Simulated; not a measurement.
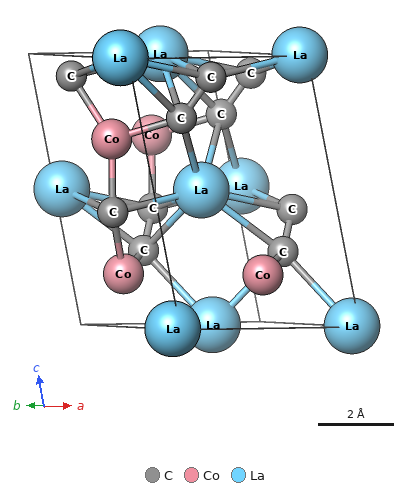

Figure 1. The structure (ball-and-stick view of the cell 2 times as large as that of the calculation, set on its symmetry axes, seen at an oblique angle). An atom can appear more than once, as a periodic image.

# Single-point calculation, with input and output: LaCoC₂

- system: LaCoC₂ (Cc, 8 atoms in the cell)
- method: DFT PBEsol, scalar-relativistic, plane waves, PAW, spin-polarised

The structure derives from a Materials Project entry. Figures and captions count atoms from 1; the log counts them from 0 in places.

The input:
```yaml
crystal:
  lattice:
    - [2.73790095, -2.73973772, 0.0]
    - [2.73790095, 2.73973772, 0.0]
    - [-1.59582836, 0.0, 7.25945235]
  atoms:
    - { symbol: C, position: [0.15152072, 0.50834377, 0.77371886] }
    - { symbol: C, position: [0.50834377, 0.15152072, 0.27371886] }
    - { symbol: C, position: [0.40507093, 0.55796198, 0.92575803] }
    - { symbol: C, position: [0.55796198, 0.40507093, 0.42575803] }
    - { symbol: Co, position: [0.6290031, 0.48468441, 0.69523063], spin: 1.5 }
    - { symbol: Co, position: [0.48468441, 0.6290031, 0.19523063], spin: 1.5 }
    - { symbol: La, position: [0.0736103, 0.9238038, 0.50229348] }
    - { symbol: La, position: [0.9238038, 0.0736103, 0.00229348] }
basis:
  ecutwfc: 420
kpoints:
  mp_grid: { grid: [6, 6, 4] }
hamiltonian:
  xc: pbesol
scf:
  occupations: { method: gaussian, width: 0.1 }
  lower_state_search: "off"
output:
  forces: true
  stress: true
  eigenvalues: true
  populations: true
magnetization:
  spin_polarized: true
```

Run on 8 threads of Arm Neoverse V1, 24 GiB of memory available, shared host.

Launch command:
```bash
dft run input.yaml --threads 8 --pin off --max-ram 14336MiB --backend cpu --events-out ev --progress --plain --runs-dir out
```

Output:
```
La: projections on atomic orbitals take those of the free atom [Kr 4d10] 4f0 5s2 5p6 5d1 6s2, of charge +0.00 (hamiltonian.pseudopotentials.projection_atoms); the dataset's partial waves leave at most 1.9e-5 of an orbital's norm unspanned inside its sphere
Engine: dft, aarch64-unknown-linux-gnu
Pseudopotentials: kind: paw
Pseudopotential: C, paw, valence charge 4, recommended cutoff 420 eV (normal), C.paw
Pseudopotential: Co, paw, valence charge 17, recommended cutoff 420 eV (normal), Co.paw
Pseudopotential: La, paw, valence charge 11, recommended cutoff 420 eV (normal), La.paw
Functional definition: PBEsol
  exchange = pbesol_x
  correlation = pbesol_c
Crystal: 8 atoms, lattice volume = 108.908 Å³
Basis set: ecut = 420 eV, 2145 PW (Γ), exchange–correlation on 54×54×100 points (8 copies of the dense FFT grid, shifted against one another)
Bands: 46, of which v1, the nominal top of the filled ones, is band 36 counted from 1 (35 counted from 0)
Symmetry: 2 space group operations
Space group: Cc (ITA 9), of the structure as read, at distance tolerance 4.8e-5 Å
Magnetic group: BNS 9.37 (UNI 44), of the structure as read, at distance tolerance 4.8e-5 Å
k-points: 47 of 144 (time reversal used)
Non-local potential: C, projectors of the file, l = 0: 2, l = 1: 2, l = 2: 1
Non-local potential: Co, projectors of the file, l = 0: 3, l = 1: 2, l = 2: 3, l = 3: 1
Non-local potential: La, projectors of the file, l = 0: 3, l = 1: 2, l = 2: 2, l = 3: 3
PAW form: soft (Blöchl's): semilocal exchange-correlation on the pseudo side does not see the compensation charge
PAW frozen core: C, regenerated for the run's functional, and the local potential with it (the file was generated under x = pbe(κ = 0.804, μ = 0.2195149727645171), c = pbe(β = 0.06672455060314922))
PAW frozen core: Co, regenerated for the run's functional, and the local potential with it (the file was generated under x = pbe(κ = 0.804, μ = 0.2195149727645171), c = pbe(β = 0.06672455060314922))
PAW frozen core: La, regenerated for the run's functional, and the local potential with it (the file was generated under x = pbe(κ = 0.804, μ = 0.2195149727645171), c = pbe(β = 0.06672455060314922))
PAW one-centre angular grid: C, 110 points (default); XC on 64 Gauss nodes
PAW one-centre angular grid: Co, 590 points (default); XC on 64 Gauss nodes
PAW one-centre angular grid: La, 590 points (default); XC on 64 Gauss nodes
Initial density: superposition of atomic densities (chi_scale 0.1, normalization cell, long waves kept (reshape's long-wave potential 0.00 eV rms))
Starting moments: Σ|m| = 3 μB on 2 of 8 sites
Initial wavefunctions: pseudopotential atomic-orbital guess
Functional: x = pbesol(κ = 0.804, μ = 0.12345679012345678), c = pbesol(β = 0.046)
SCF iter   1: F=—  HF=-23499.067031 eV  |F-HF|=—  |Δ(HF+E_count)|=         —  Δρ=1.08e-1 (↑1.08e-1 ↓5.36e-2)  dr2=1.88e1  dr2_m=1.11e0  M=1.160 μB ∫|m|=2.235 μB  β_m=0.30  ethr=3.10e-3  ⟨swp⟩=4.1  Hψ=17092  notcnv=0
preconditioner: auto → Kerker (q_TF=auto, 2.546 Å⁻¹)  [metal: Δε(μ)=0.003 eV  Ē_g=9.082 eV  σ=0.100 eV  W_gap=0.02  n_scr=30 (ndim 8)  ℏωp=25.7 eV  f_vac=0.000  D(μ)=3.87/eV (n_scr^D=30)]
spin=Collinear: Kerker preconditioning applied to the charge; magnetization (m = ρ↑ − ρ↓) channel mixes plain (no charge-response kernel on spin).
SCF iter   2: F=—  HF=-23499.275436 eV  |F-HF|=—  |Δ(HF+E_count)|=   2.08e-1  Δρ=1.31e-1 (↑2.93e-2 ↓1.31e-1)  dr2=1.99e1  dr2_m=3.18e0  M=0.024 μB ∫|m|=1.265 μB  β_m=0.30  ethr=3.10e-3  ⟨swp⟩=4.2  Hψ=10827  notcnv=0  defer=437
preconditioner: auto → Resta (q_TF=auto, 2.546 Å⁻¹)  ε∞=8.5  [insulator: Δε(μ)=0.102 eV  Ē_g=9.380 eV  σ=0.100 eV  W_gap=0.52  n_scr=30 (ndim 8)  ℏωp=25.7 eV  f_vac=0.000  D(μ)=0.52/eV (n_scr^D=2)  ε∞_Penn≈8.5]
spin=Collinear: Resta preconditioning applied to the charge; magnetization (m = ρ↑ − ρ↓) channel mixes plain (no charge-response kernel on spin).
SCF iter   3: F=—  HF=-23497.903032 eV  |F-HF|=—  |Δ(HF+E_count)|=    1.37e0  Δρ=3.96e-2 (↑3.96e-2 ↓3.60e-2)  dr2=1.06e0  dr2_m=1.11e0  M=0.311 μB ∫|m|=1.362 μB  β_m=0.30  ethr=3.10e-3  ⟨swp⟩=4.1  Hψ=8762  notcnv=0  defer=473
SCF iter   4: F=—  HF=-23497.741936 eV  |F-HF|=—  |Δ(HF+E_count)|=   1.61e-1  Δρ=3.23e-2 (↑3.23e-2 ↓1.69e-2)  dr2=2.74e-1  dr2_m=5.64e-1  M=0.401 μB ∫|m|=1.269 μB  β_m=0.30  ethr=1.47e-3  ⟨swp⟩=3.0  Hψ=7133  notcnv=0  defer=460
SCF iter   5: F=—  HF=-23497.755420 eV  |F-HF|=—  |Δ(HF+E_count)|=   1.35e-2  Δρ=3.28e-2 (↑1.48e-2 ↓3.28e-2)  dr2=3.90e-1  dr2_m=5.54e-1  M=0.209 μB ∫|m|=1.059 μB  β_m=0.30  ethr=3.81e-4  ⟨swp⟩=3.1  Hψ=6483  notcnv=0  defer=446
SCF iter   6: F=—  HF=-23497.756217 eV  |F-HF|=—  |Δ(HF+E_count)|=   7.97e-4  Δρ=1.86e-2 (↑1.86e-2 ↓1.81e-2)  dr2=5.78e-3  dr2_m=3.33e-1  M=0.220 μB ∫|m|=0.964 μB  β_m=0.30  ethr=3.81e-4  ⟨swp⟩=2.1  Hψ=5362  notcnv=0  defer=445
SCF iter   7: F=—  HF=-23497.778427 eV  |F-HF|=—  |Δ(HF+E_count)|=   2.22e-2  Δρ=1.61e-2 (↑1.61e-2 ↓1.49e-2)  dr2=2.57e-3  dr2_m=2.39e-1  M=0.186 μB ∫|m|=0.858 μB  β_m=0.30  ethr=8.03e-6  ⟨swp⟩=2.0  Hψ=7976  notcnv=0  defer=444
SCF iter   8: F=—  HF=-23497.794400 eV  |F-HF|=—  |Δ(HF+E_count)|=   1.60e-2  Δρ=1.45e-2 (↑1.45e-2 ↓1.17e-2)  dr2=7.49e-3  dr2_m=1.71e-1  M=0.162 μB ∫|m|=0.764 μB  β_m=0.30  ethr=3.57e-6  ⟨swp⟩=2.0  Hψ=6554  notcnv=0  defer=444
Mixer restart at iter 8: flushing history
spin-set hold released at iteration 8 (site moments contracting): the magnetisation degrees of freedom join the quasi-Newton model from the next iteration; the mixer history was flushed
SCF iter   9: F=—  HF=-23497.805348 eV  |F-HF|=—  |Δ(HF+E_count)|=   1.09e-2  Δρ=1.32e-2 (↑9.93e-3 ↓1.32e-2)  dr2=8.46e-3  dr2_m=1.33e-1  M=0.129 μB ∫|m|=0.669 μB  β_m=0.65  ethr=3.57e-6  ⟨swp⟩=2.3  Hψ=6007  notcnv=0  defer=444
SCF iter  10: F=—  HF=-23497.854892 eV  |F-HF|=—  |Δ(HF+E_count)|=   4.95e-2  Δρ=1.89e-2 (↑1.89e-2 ↓5.61e-3)  dr2=4.97e-1  dr2_m=4.41e-2  M=0.113 μB ∫|m|=0.496 μB  β_m=0.16  ethr=3.57e-6  ⟨swp⟩=3.4  Hψ=9611  notcnv=0  defer=444  recentre
SCF iter  11: F=—  HF=-23497.817398 eV  |F-HF|=—  |Δ(HF+E_count)|=   3.75e-2  Δρ=9.31e-3 (↑8.41e-3 ↓9.31e-3)  dr2=6.57e-4  dr2_m=7.83e-2  M=0.105 μB ∫|m|=0.539 μB  β_m=0.45  ethr=3.57e-6  ⟨swp⟩=3.1  Hψ=10398  notcnv=0  defer=443
SCF iter  12: F=—  HF=-23497.837496 eV  |F-HF|=—  |Δ(HF+E_count)|=   2.01e-2  Δρ=1.93e-3 (↑1.93e-3 ↓3.82e-4)  dr2=2.30e-3  dr2_m=1.29e-3  M=0.016 μB ∫|m|=0.098 μB  β_m=0.74  ethr=9.13e-7  ⟨swp⟩=3.5  Hψ=10044  notcnv=0  defer=443
SCF iter  13: F=—  HF=-23497.838011 eV  |F-HF|=—  |Δ(HF+E_count)|=   5.14e-4  Δρ=7.50e-4 (↑7.50e-4 ↓5.04e-4)  dr2=1.35e-3  dr2_m=2.85e-5  M=0.002 μB ∫|m|=0.024 μB  β_m=0.87  ethr=9.13e-7  ⟨swp⟩=2.0  Hψ=5559  notcnv=0  defer=443
SCF iter  14: F=—  HF=-23497.837989 eV  |F-HF|=—  |Δ(HF+E_count)|=   2.20e-5  Δρ=6.71e-5 (↑6.71e-5 ↓4.55e-5)  dr2=8.98e-6  dr2_m=8.68e-7  M=-0.000 μB ∫|m|=0.004 μB  β_m=0.84  ethr=9.13e-7  ⟨swp⟩=1.5  Hψ=4455  notcnv=0  defer=443
SCF iter  15: F=—  HF=-23497.838014 eV  |F-HF|=—  |Δ(HF+E_count)|=   2.57e-5  Δρ=8.61e-5 (↑8.49e-5 ↓8.61e-5)  dr2=2.36e-5  dr2_m=1.83e-7  M=-0.000 μB ∫|m|=0.001 μB  β_m=0.84  ethr=1.25e-8  ⟨swp⟩=2.4  Hψ=7821  notcnv=0  defer=442
SCF iter  16: F=—  HF=-23497.838013 eV  |F-HF|=—  |Δ(HF+E_count)|=   1.05e-6  Δρ=1.52e-5 (↑1.52e-5 ↓1.35e-5)  dr2=4.00e-8  dr2_m=1.99e-7  M=0.000 μB ∫|m|=0.001 μB  β_m=0.85  ethr=1.39e-10  ⟨swp⟩=15.0  Hψ=27327  notcnv=0
SCF iter  17: F=—  HF=-23497.838013 eV  |F-HF|=—  |Δ(HF+E_count)|=   1.34e-7  Δρ=1.06e-5 (↑1.06e-5 ↓7.01e-6)  dr2=2.52e-7  dr2_m=4.92e-9  M=0.000 μB ∫|m|=0.000 μB  β_m=0.93  ethr=5.56e-11  ⟨swp⟩=4.9  Hψ=17130  notcnv=0
iter 18 did not close the SCF: its close was put off for a magnetic moment that had not settled (scf_convergence_deferred on its scf_iter line)
SCF iter  18: F=-23497.838013 eV  HF=-23497.838013 eV  |F-HF|=1.06e-8  |Δ(HF+E_count)|=   1.07e-8  Δρ=2.50e-6 (↑1.44e-6 ↓2.50e-6)  dr2=1.25e-8  dr2_m=5.34e-10  M=-0.000 μB ∫|m|=0.000 μB  β_m=0.96  ethr=5.56e-11  ⟨swp⟩=3.1  Hψ=13294  notcnv=0
SCF iter  19: F=-23497.838013 eV  HF=-23497.838013 eV  |F-HF|=2.91e-10  |Δ(HF+E_count)|=  4.37e-10  Δρ=3.93e-7 (↑3.93e-7 ↓2.70e-7)  dr2=4.00e-10  dr2_m=8.60e-12  M=-0.000 μB ∫|m|=0.000 μB  ethr=1.73e-11  ⟨swp⟩=2.1  Hψ=11498  notcnv=0
WARN: the starting moments were not kept: the SCF closed with an absolute magnetisation of 8.0e-6 μB, where they sum to 3 μB in size (2 sites). That is at most 0.1 of that sum. Measured as dr2_m measures the in/out step, that magnetisation stands 2.9e-11 eV from none, at or under the dr2_threshold of 1.0e-7 eV: it is no larger than a step whose dr2_m would equal this threshold. The system may hold no moment; this SCF shows only that its start led to no more than that. To try another start: raise the starting moments (crystal.atoms[].spin, magnetization.per_species, magnetization.initial_magnetization, or on a non-collinear deck that types none of these the spinor_matrix: blocks that start its atoms; where the total moment is fixed, keep their sum and leave initial_magnetization as it is; typed ones take the place of any that the run laid by itself, positive ones on a crystal's lanthanoids without a Hubbard term where scf.initial_density.shell_occupations: [] is typed) or, if the notice of its spin-set hold's release reads "site moments contracting" or "site moments show no strong build", lengthen the hold (scf.mixing.spin_hold: { on: { confirm: 4 } }). Each may lead to a state that holds a moment. A second SCF, from the converged charge density, with the starting moments and any scf.initial_density.shell_occupations laid on it anew, would have followed, and was not run: the deck does not ask for one (magnetization.retry_lost_moments is false, the default). To let it run, set magnetization.retry_lost_moments: true and run the deck again, where that key's refused combinations let it; where memory then withholds it, that run's warning says so.
SCF 1 converged in 19 iterations: F = -23497.838013 eV  dr2 = 4.00e-10
  greatest PAW one-centre occupation: 1.000 electrons in one spin orbital (limit 2), on the Co atom at site 5 (counted from 0), in its partial waves of l = 1
```

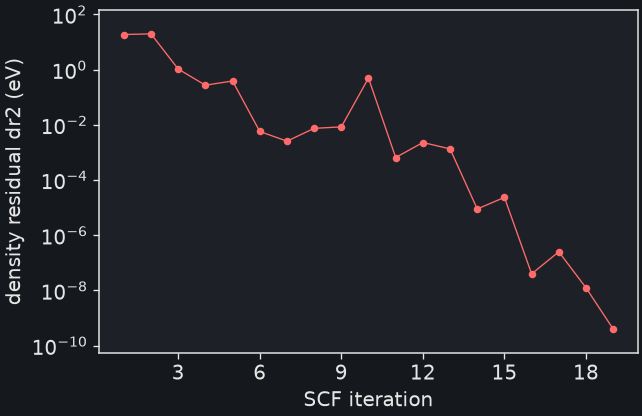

Figure 2. Convergence of the self-consistent field: density residual dr2 against the SCF iteration. The residual falls unevenly and jumps up by a factor of two or more 5 times on the way down.

```
SCF converged after 19 iterations
Magnetization: -0.0000 μB (36.0000 up, 36.0000 down)
Absolute magnetization: 0.0000 μB (∫|ρ↑−ρ↓|, with the PAW one-centre terms)
Spin contamination: 0.0000 ħ² per cell (⟨S²⟩ above its minimum at these occupations)
Per-site moments (μB) at R_I (Å): [(1.3903773506883214e-7, 0.564903185789047), (1.3903773524574683e-7, 0.5649031857890467), (-1.3826229929800515e-8, 0.564903185789047), (-1.382622992846748e-8, 0.5649031857890467), (-2.190780381877882e-6, 0.8070328350864364), (-2.190780381617926e-6, 0.8070328350864363), (2.6028790464059824e-7, 1.133580910849692), (2.602879043408932e-7, 1.133580910849692)]
Free energy (F): -23497.838013 eV
Harris-Foulkes:  -23497.838013 eV  (|F-HF|=2.91e-10)
Internal energy: -23497.829763 eV  (E = F + TS)
E sigma→0 (E₀):  -23497.833888 eV
Entropy (-TS):   -0.008251 eV (-1.031 meV/atom)
Fermi energy:    13.757176 eV
--- Per-component energies (eV) ---
  E_band       = -578.849936
  E_kinetic    = 1650.301665
  E_local      = -8838.801746  (includes V_loc(G=0)·N_el)
  E_nonlocal   = 1215.935827
  E_hartree    = 3734.968819
  E_xc         = -784.503722
  E_vxc        = -942.873351  (∫ρ·V_xc dr)
  E_paw        = -14004.882566  (= ΣΔE_a)
  E_vpaw       = -1133.348192  (= ΣTr[D̂ρ^β])
  E_aug_tail   = 0.000089  (compensation charges beyond the density's cutoff)
  E_ewald      = -6471.648388
  E_core_change = 0.800259  (= ΣΔE_core)
  E_smearing   = -0.008251  (= −TS)
  E_closure    = 0.000000  (closes the sum)
  Σ components = -23497.838013   (vs F -23497.838013, Δ=0.00e0)
--- Forces (eV/Å), atoms counted from 1 ---
  atom   1  C     -0.08219357     0.07956161    -0.05954812
  atom   2  C     -0.08219357    -0.07956161    -0.05954812
  atom   3  C      0.03624706    -0.06307575     0.13637324
  atom   4  C      0.03624706     0.06307575     0.13637324
  atom   5  Co     0.03820891    -0.00936258    -0.04814300
  atom   6  Co     0.03820891     0.00936258    -0.04814300
  atom   7  La     0.00773719     0.01906803    -0.02867871
  atom   8  La     0.00773719    -0.01906803    -0.02867871
  max |Σ_I F_I| component: 6.82e-6 eV/Å
--- Stress (GPa, compression-positive) ---
       -5.388596       0.000000       0.501944
        0.000000      -5.468476       0.000000
        0.501944       0.000000      -5.522545
  P = ⅓ Tr σ = -5.4599 GPa (-54.599 kbar)
--- Band table (eV; the first three rows and the last of 94) ---
  k-point 0 ↑: bands = ["-80.6635", "-80.6635", "-44.3517", "-44.3517", "-44.2232", "-44.2223", "-43.7380", "-43.7380", "-18.3754", "-18.2986", "-3.3019", "-2.0983", "-2.0035", "-1.9965", "-1.9281", "-1.8905", "-1.1597", "-0.2038", "5.4556", "6.2211", "8.0017", "8.4091", "9.2018", "9.6138", "9.6762", "10.0056", "11.1479", "11.3030", "11.9921", "12.1710", "12.1933", "12.3419", "12.7799", "12.8345", "12.9251", "13.0401", "14.2505", "14.9094", "15.0868", "15.2992", "15.6535", "15.6696", "15.9903", "16.2111", "16.4371", "16.4985"]
  k-point 1 ↑: bands = ["-80.6636", "-80.6635", "-44.3517", "-44.3517", "-44.2231", "-44.2224", "-43.7380", "-43.7380", "-18.3643", "-18.3100", "-3.1715", "-2.3580", "-2.0076", "-1.9995", "-1.9304", "-1.9082", "-0.9204", "-0.2993", "5.5533", "6.0792", "8.1401", "8.3710", "9.1603", "9.5822", "9.8008", "9.9151", "11.2685", "11.3132", "11.9427", "12.1497", "12.1866", "12.2881", "12.7671", "12.7874", "12.9335", "12.9906", "14.3450", "14.7720", "15.2441", "15.3044", "15.7705", "15.8313", "15.9899", "16.1819", "16.4416", "16.4609"]
  k-point 2 ↑: bands = ["-80.6636", "-80.6636", "-44.3517", "-44.3517", "-44.2227", "-44.2227", "-43.7380", "-43.7380", "-18.3373", "-18.3373", "-2.8176", "-2.8176", "-2.0001", "-2.0001", "-1.9251", "-1.9251", "-0.5610", "-0.5610", "5.7987", "5.7987", "8.2974", "8.2974", "9.3100", "9.3100", "9.9169", "9.9169", "11.3361", "11.3361", "12.0111", "12.0111", "12.2124", "12.2124", "12.7837", "12.7837", "12.9074", "12.9074", "14.5321", "14.5321", "15.4062", "15.4062", "15.9213", "15.9213", "16.0677", "16.0677", "16.4153", "16.4153"]
  k-point 46 ↓: bands = ["-80.6635", "-80.6635", "-44.3523", "-44.3523", "-44.2227", "-44.2227", "-43.7386", "-43.7386", "-18.2247", "-18.2247", "-2.8385", "-2.8385", "-2.6110", "-2.6110", "-2.1108", "-2.1108", "-0.7444", "-0.7444", "5.9089", "5.9089", "8.0594", "8.0594", "8.9708", "8.9708", "9.8589", "9.8589", "11.1886", "11.1886", "12.1427", "12.1427", "12.6727", "12.6727", "12.8073", "12.8073", "13.0427", "13.0427", "14.0465", "14.0465", "15.6592", "15.6592", "16.1680", "16.1680", "16.4005", "16.4005", "16.4365", "16.4365"]
--- Löwdin populations: 8 sites ---
  site symbol       q [e]    m [muB]
     0      C      4.4155     0.0000
     1      C      4.4155     0.0000
     2      C      4.4208     0.0000
     3      C      4.4208     0.0000
     4     Co     16.3951    -0.0000
     5     Co     16.3951    -0.0000
     6     La     10.6156     0.0000
     7     La     10.6156     0.0000
  spilling = 0.004253 (of n_electrons = 72.000000)
```

File populations.tsv:
```
# site	symbol	l	j	q_up	q_dn
# orbitals = lowdin
# n_electrons = 72.000000
# spilling = 0.004253
# projection_atom_La: [Kr 4d10] 4f0 5s2 5p6 5d1 6s2
0	C	0_2S	-	0.588288	0.588288
0	C	1_2P	-	1.619443	1.619443
1	C	0_2S	-	0.588288	0.588288
1	C	1_2P	-	1.619443	1.619443
2	C	0_2S	-	0.592438	0.592438
2	C	1_2P	-	1.617963	1.617963
3	C	0_2S	-	0.592438	0.592438
3	C	1_2P	-	1.617963	1.617963
4	Co	0_3S	-	0.985942	0.985942
4	Co	0_4S	-	0.258622	0.258622
4	Co	1_3P	-	2.996164	2.996164
4	Co	2_3D	-	3.956811	3.956814
5	Co	0_3S	-	0.985942	0.985942
5	Co	0_4S	-	0.258622	0.258622
5	Co	1_3P	-	2.996164	2.996164
5	Co	2_3D	-	3.956811	3.956814
6	La	0_5S	-	0.962159	0.962159
6	La	0_6S	-	0.207017	0.207017
6	La	1_5P	-	2.969394	2.969394
6	La	2_5D	-	1.030081	1.030080
6	La	3_4F	-	0.139126	0.139126
7	La	0_5S	-	0.962159	0.962159
7	La	0_6S	-	0.207017	0.207017
7	La	1_5P	-	2.969394	2.969394
7	La	2_5D	-	1.030081	1.030080
7	La	3_4F	-	0.139126	0.139126
```

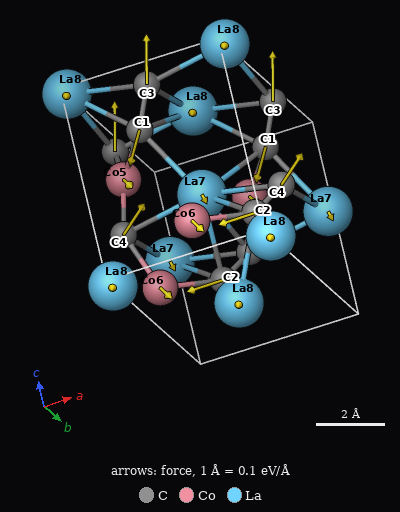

Figure 3. Forces on the atoms as yellow arrows (ball-and-stick view of the cell 2 times as large as that of the calculation, set on its symmetry axes, seen at an oblique angle; atoms are numbered from 1 in the order of the input). The largest act on C3, C4 (0.15 eV/Å); C1, C2 (0.13 eV/Å); Co5, Co6 (0.06 eV/Å). The geometry is not a stationary point of this energy.

Summary:

```json
{"quantity": "outcome", "value": "converged"}
{"quantity": "space group (tolerance 0.01 Å)", "value": "Cc (9)"}
{"quantity": "electrons treated", "value": "72"}
{"quantity": "free energy", "value": "−23497.8380 eV"}
{"quantity": "Fermi energy", "value": "13.757 eV"}
{"quantity": "gap on the k-point mesh", "value": "none (metallic)"}
{"quantity": "net moment of the cell", "value": "0.00 μB"}
{"quantity": "integrated absolute moment", "value": "0.00 μB"}
{"quantity": "pressure", "value": "−5.46 GPa"}
{"quantity": "largest force (length of the vector)", "value": "0.155 eV/Å"}
{"quantity": "wall time", "value": "18 s (CPU time 2.2 min)"}
{"quantity": "peak memory", "value": "0.76 GiB"}
```

Remarks:

The electronic state found may not be the lowest one. Warnings of the run: some starting moments were not kept. The cell is under a tension of 5.5 GPa at this level, so it is not at its equilibrium volume.
